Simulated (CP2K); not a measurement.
# C3H7Cl (SMILES CC(C)Cl): a chain of runs

Aim: a geometry optimisation (AM1), then a short trajectory (AM1) of C3H7Cl. 

Program for the calculation: CP2K 2026.2.

1 further run of the same task is left out (it didn't finish).

**Measured values to compare with.**

From NIST CCCBDB, for the gas: dipole moment 2.17 D.

CRC Handbook of Chemistry and Physics quotes, for the gas at 298.15 K: heat of formation -34.6 kcal/mol.

How close the calculation comes is told below.

## (1) The molecule

The species is C3H7Cl (11 atoms), meant as a singlet with charge 0. As SMILES, `CC(C)Cl`. Geometry: relaxed at GFN2-xTB. The run starts from this shape.

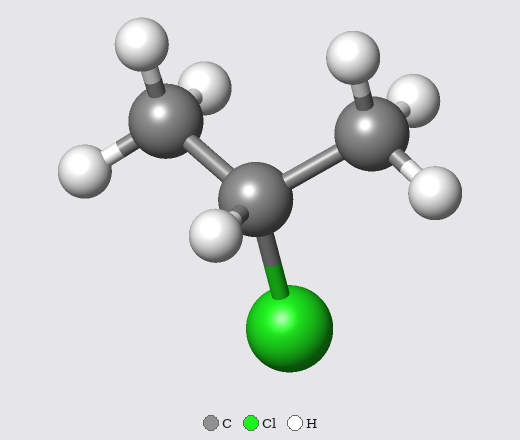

Viewed from a chosen angle; carbon grey, chlorine green, hydrogen white.

## (2) A geometry optimisation at AM1 (run 1)

The input, molecule.inp:

```
&FORCE_EVAL
    METHOD QUICKSTEP
    &DFT
        &QS
            METHOD AM1
            EPS_DEFAULT 1.0E-10
            &SE
                &COULOMB
                    CUTOFF [angstrom] 50
                    RC_RANGE [angstrom] 0
                &END COULOMB
                &EXCHANGE
                    CUTOFF [angstrom] 50
                    RC_RANGE [angstrom] 0
                &END EXCHANGE
            &END SE
        &END QS
        &POISSON
            PERIODIC NONE
            POISSON_SOLVER ANALYTIC
        &END POISSON
        &SCF
            SCF_GUESS ATOMIC
            EPS_SCF 1.0E-07
            MAX_SCF 150
            ADDED_MOS 4
            &DIAGONALIZATION
                ALGORITHM STANDARD
            &END DIAGONALIZATION
            &MIXING
                METHOD DIRECT_P_MIXING
                ALPHA 0.4
            &END MIXING
        &END SCF
        &PRINT
            &MOMENTS
                PERIODIC F
                REFERENCE COM
                MAX_MOMENT 1
            &END MOMENTS
            &MULLIKEN OFF
            &END MULLIKEN
            &HIRSHFELD OFF
            &END HIRSHFELD
        &END PRINT
    &END DFT
    &SUBSYS
        &CELL
            ABC 12.9 13.2 13.4
            PERIODIC NONE
        &END CELL
        &COORD
            C     -0.494260     0.973680    -0.692230
            C     -0.007700    -0.428670    -0.378010
            C      0.644940    -0.528500     0.988040
            Cl    -1.411530    -1.555460    -0.432840
            H     -0.982770     1.003800    -1.662860
            H     -1.202200     1.307850     0.062540
            H      0.352070     1.657700    -0.706070
            H      0.673960    -0.781820    -1.156260
            H      1.520580     0.116920     1.021080
            H     -0.049940    -0.215750     1.764020
            H      0.956850    -1.549760     1.192590
        &END COORD
        &TOPOLOGY
            &CENTER_COORDINATES
            &END CENTER_COORDINATES
        &END TOPOLOGY
    &END SUBSYS
&END FORCE_EVAL

&MOTION
    &GEO_OPT
        OPTIMIZER BFGS
        MAX_ITER 100
        MAX_FORCE 4.5E-04
        RMS_FORCE 3.0E-04
    &END GEO_OPT
    &PRINT
        &TRAJECTORY
            &EACH
                GEO_OPT 1
            &END EACH
        &END TRAJECTORY
        &FORCES ON
            &EACH
                GEO_OPT 1
            &END EACH
        &END FORCES
        &RESTART OFF
        &END RESTART
        &RESTART_HISTORY OFF
        &END RESTART_HISTORY
    &END PRINT
&END MOTION

&GLOBAL
    PROJECT_NAME molecule
    RUN_TYPE GEO_OPT
    PRINT_LEVEL LOW
&END GLOBAL
```

On the command line:

```console
$ OMP_NUM_THREADS=1 cp2k.psmp -i molecule.inp -o molecule.out
```

The program printed:

```text
CP2K| version string:                                       CP2K version 2026.2
[...]
 GLOBAL| Method name                                                        CP2K
[...]
 GLOBAL| Run type                                                        GEO_OPT
[...]
                             - Atoms:                                         11
[...]
                             - Spherical basis functions:                     23
[...]
 Number of electrons:                                                         26
[...]
     1 P_Mix/Diag. 0.40E+00    0.0     0.80267797       -24.8589309668 -2.49E+01
[...]
  *** SCF run converged in    18 steps ***
[...]
 ENERGY| Total FORCE_EVAL ( QS ) energy [hartree]            -31.419437684505404
[...]
 OPT| Step number                                                              0
[...]
 OPT| Total energy [hartree]                                      -31.4194376845
[...]
 OPT| Step number                                                              5
[...]
 OPT| Total energy [hartree]                                      -31.4238031388
[...]
 OPT| Step number                                                              6
[...]
 OPT| Total energy [hartree]                                      -31.4238051104
[...]
 ***                    GEOMETRY OPTIMIZATION COMPLETED                      ***
[...]
     8 DIIS/Diag.  0.58E-07    0.0     0.00000003       -31.4238051104 -2.13E-13
  *** SCF run converged in     8 steps ***
  Core-core repulsion energy [eV]:                           1717.49182997555818
  Core Hamiltonian energy [eV]:                             -1338.85584678245596
  Two-electron integral energy [eV]:                        -2467.44241257031763
  Electronic energy [eV]:                                   -2572.57705306761454
  Total energy [eV]:                                         -855.08522309205659
  Atomic reference energy [eV]:                               853.72489550182036
  Heat of formation [kcal/mol]:                               -31.36990194712653
[...]
 SE_DIPOLE| Moment [Debye]         -1.33751549      -1.21343549      -0.17777026
 SE_DIPOLE| Derivative [a.u.]       0.00000000       0.00000000       0.00000000
 ENERGY| Total FORCE_EVAL ( QS ) energy [hartree]            -31.423805110375994
[...]
```

It took 0.62 s on 1 thread of Arm Neoverse N1, shared host; peak memory 0.14 GiB.

Step by step:

| step | energy from the first frame kept (eV) | largest force (eV/Å) |
| --- | --- | --- |
| 1 | 0.0000 | 0.4796 |
| 2 | -0.0082 | 0.1329 |
| 3 | -0.0088 | 0.0750 |
| 4 | -0.0092 | 0.0486 |
| 5 | -0.0093 | 0.0377 |
| 6 | -0.0094 | 0.0166 |
| 7 | -0.0094 | 0.0166 |

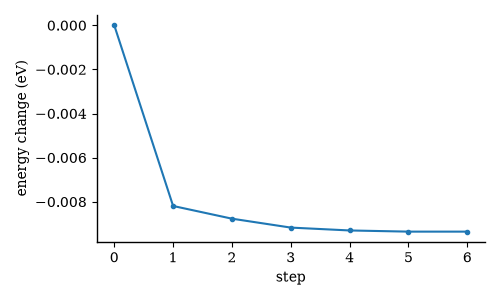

Energy along the run.

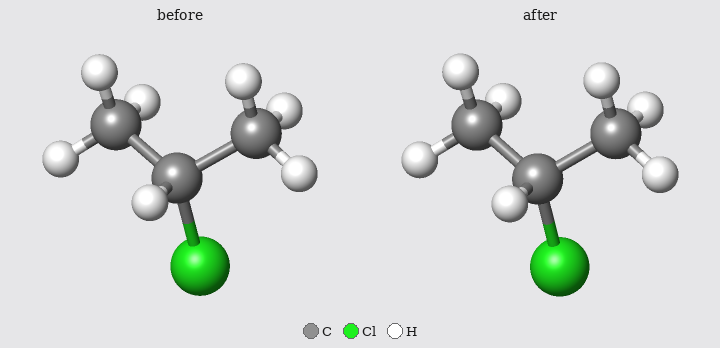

Before and after, at one scale.

After the run. Bond lengths: C1–C2 1.509 Å, C2–C3 1.509 Å, C2–Cl4 1.775 Å, C1–H5 1.117 Å, C1–H6 1.117 Å, C1–H7 1.118 Å, C2–H8 1.122 Å, C3–H9 1.118 Å, C3–H10 1.117 Å, C3–H11 1.117 Å. Some angles: C1–C2–C3 111.9°, C1–C2–Cl4 110.0°, C3–C2–Cl4 110.0°, C1–C2–H8 110.2°, C3–C2–H8 110.2°, Cl4–C2–H8 104.4°, C2–C1–H5 110.8°, C2–C1–H6 111.0°, C2–C1–H7 109.4°, C2–C3–H9 109.4°.

## (3) Molecular dynamics at AM1 (NVE dynamics) (run 2)

The input, calc.inp:

```
&GLOBAL
  PROJECT calc
  RUN_TYPE MD
  PRINT_LEVEL LOW
  SEED 1423
&END GLOBAL
&FORCE_EVAL
  METHOD Quickstep
  &DFT
    CHARGE 0
    MULTIPLICITY 1
    &QS
      METHOD AM1
      EPS_DEFAULT 1.0E-10
      &SE
        &COULOMB
          CUTOFF [angstrom] 50
          RC_RANGE [angstrom] 0
        &END COULOMB
        &EXCHANGE
          CUTOFF [angstrom] 50
          RC_RANGE [angstrom] 0
        &END EXCHANGE
      &END SE
    &END QS
    &POISSON
      PERIODIC NONE
      POISSON_SOLVER ANALYTIC
    &END POISSON
    &SCF
      SCF_GUESS ATOMIC
      EPS_SCF 1.0E-07
      MAX_SCF 150
      ADDED_MOS 4
      &DIAGONALIZATION
        ALGORITHM STANDARD
      &END DIAGONALIZATION
      &MIXING
        METHOD DIRECT_P_MIXING
        ALPHA 0.4
      &END MIXING
    &END SCF
    &PRINT
      &MOMENTS
        PERIODIC F
        REFERENCE COM
        MAX_MOMENT 1
      &END MOMENTS
      &MULLIKEN OFF
      &END MULLIKEN
      &HIRSHFELD OFF
      &END HIRSHFELD
    &END PRINT
  &END DFT
  &SUBSYS
    &CELL
      ABC [angstrom] 12.9 13.2 13.5
      PERIODIC NONE
    &END CELL
    &COORD
      C      5.902037     7.512901     5.966477
      C      6.368439     6.111516     6.276766
      C      7.030214     6.025422     7.630403
      Cl     4.998305     4.985708     6.199358
      H      5.405932     7.552790     4.966789
      H      5.177391     7.872423     6.736342
      H      6.780661     8.203483     5.956226
      H      7.070457     5.752016     5.479393
      H      7.926393     6.692874     7.649297
      H      6.330428     6.348414     8.438512
      H      7.359982     4.980099     7.844026
    &END COORD
    &TOPOLOGY
      &CENTER_COORDINATES
      &END CENTER_COORDINATES
    &END TOPOLOGY
  &END SUBSYS
&END FORCE_EVAL
&MOTION
  &MD
    ENSEMBLE NVE
    STEPS 30
    TIMESTEP 0.5
    TEMPERATURE 500
  &END MD
  &PRINT
    &TRAJECTORY
      &EACH
        MD 1
      &END EACH
    &END TRAJECTORY
    &FORCES ON
      &EACH
        MD 1
      &END EACH
    &END FORCES
    &RESTART OFF
    &END RESTART
    &RESTART_HISTORY OFF
    &END RESTART_HISTORY
  &END PRINT
&END MOTION
```

On the command line:

```console
$ OMP_NUM_THREADS=1 cp2k.psmp -i calc.inp -o calc.out
```

The program printed:

```text
CP2K| version string:                                       CP2K version 2026.2
[...]
 GLOBAL| Method name                                                        CP2K
[...]
 GLOBAL| Run type                                                             MD
[...]
                             - Atoms:                                         11
[...]
                             - Spherical basis functions:                     23
[...]
 Number of electrons:                                                         26
[...]
     1 P_Mix/Diag. 0.40E+00    0.0     0.80078976       -24.9303751233 -2.49E+01
[...]
  *** SCF run converged in    20 steps ***
[...]
 ENERGY| Total FORCE_EVAL ( QS ) energy [hartree]            -31.423805110025853
[...]
 MD| Step number                                                               1
[...]
    10 DIIS/Diag.  0.46E-07    0.0     0.00000008       -31.4155069884 -1.42E-13
  *** SCF run converged in    10 steps ***
  Core-core repulsion energy [eV]:                           1723.42238242047370
  Core Hamiltonian energy [eV]:                             -1336.95737057072233
  Two-electron integral energy [eV]:                        -2482.64886311831606
  Electronic energy [eV]:                                   -2578.28180212988036
  Total energy [eV]:                                         -854.85941970940678
  Atomic reference energy [eV]:                               853.72489550182036
  Heat of formation [kcal/mol]:                               -26.16275182836437
[...]
 SE_DIPOLE| Moment [Debye]         -1.17946566      -1.12617919      -0.21966011
 SE_DIPOLE| Derivative [a.u.]      -0.00002860      -0.00018171      -0.00022622
 ENERGY| Total FORCE_EVAL ( QS ) energy [hartree]            -31.415506988389936
[...]
 MD| Temperature [K]                             307.097284           325.479736
[...]
```

It took 1.4 s on 1 thread of Arm Neoverse N1, shared host; peak memory 0.14 GiB.

Step by step:

| step | potential energy change (eV) | largest force (eV/Å) | temperature (K) |
| --- | --- | --- | --- |
| 0 | 0.0000 | 0.0166 | 500 |
| 2 | 0.0376 | 1.2146 | 468 |
| 4 | 0.1185 | 2.0611 | 400 |
| 6 | 0.1898 | 2.5009 | 338 |
| 8 | 0.2278 | 2.5306 | 306 |
| 10 | 0.2467 | 2.1591 | 289 |
| 12 | 0.2742 | 1.4995 | 265 |
| 14 | 0.3150 | 1.7398 | 231 |
| 16 | 0.3322 | 2.1542 | 216 |
| 18 | 0.2863 | 2.0935 | 256 |
| 20 | 0.2002 | 1.5784 | 329 |
| 22 | 0.1411 | 1.3173 | 379 |
| 24 | 0.1414 | 1.3246 | 379 |
| 26 | 0.1766 | 1.7428 | 349 |
| 28 | 0.2092 | 1.8711 | 322 |
| 30 | 0.2258 | 1.8204 | 307 |

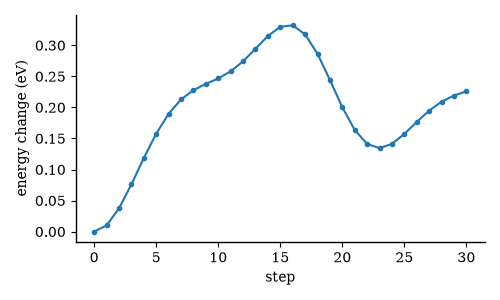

Energy along the run.

## (4) Outcome

```
                                      quantity           value
           run 1, AM1: total energy at the end    -31.42381 Eh
                     run 1, AM1: dipole moment          1.81 D
                 run 1, AM1: heat of formation  -31.4 kcal/mol
run 2, AM1: potential energy of the last frame    -31.41551 Eh
```

The optimisation (run 1, AM1) took 6 steps. At AM1: The measured dipole moment is 2.17 D (NIST CCCBDB); the computed value is 0.36 D (16 %) too low. At AM1: The measured heat of formation at 298 K is -34.6 kcal/mol (CRC Handbook of Chemistry and Physics); the method is off by +3.3 kcal/mol. The run spans only 15 fs, so it is not equilibrated: the temperature averages 315 K over its second half, against 500 K at the start, as kinetic energy flows into the vibrations of a start near a minimum.
